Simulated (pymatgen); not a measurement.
# Powder pattern of EuCo₂Ge₂

EuCo₂Ge₂ (space group I4/mmm, No. 139), with a = 3.973 Å and c = 10.507 Å (computed by DFT). What is shown is a simulation from the crystal structure: Cu Kα₁ radiation (1.5406 Å), from 10° to 95°, kinematic theory, B factors of 0.2 to 0.4 Å². Lines under 0.5 % of the strongest are left out.

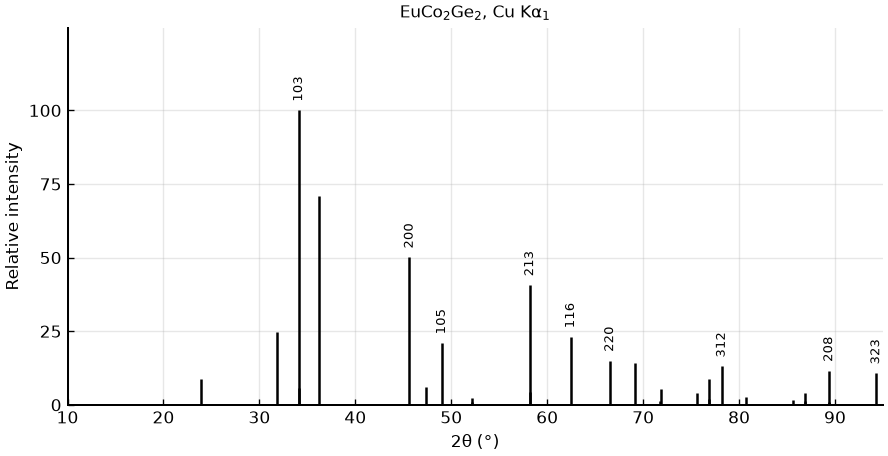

The highest line, (103), stands at 2θ = 34.10° (d = 2.627 Å). The next strongest, (112) at 36.23°, reaches 71 % of it. The first line, (101) at 23.93°, comes from the widest-spaced planes that reflect noticeably, 3.716 Å apart. Beyond 61° no line exceeds 24 %; atomic scattering factors for X-rays fall with angle. For every line h + k + l is even: the cell is body-centred, and the other reflections cancel.

The run (pymatgen, X-ray powder pattern, EuCo2Ge2) took 2.4 s on 1 thread of Intel Xeon 6975P-C (Granite Rapids), shared host.
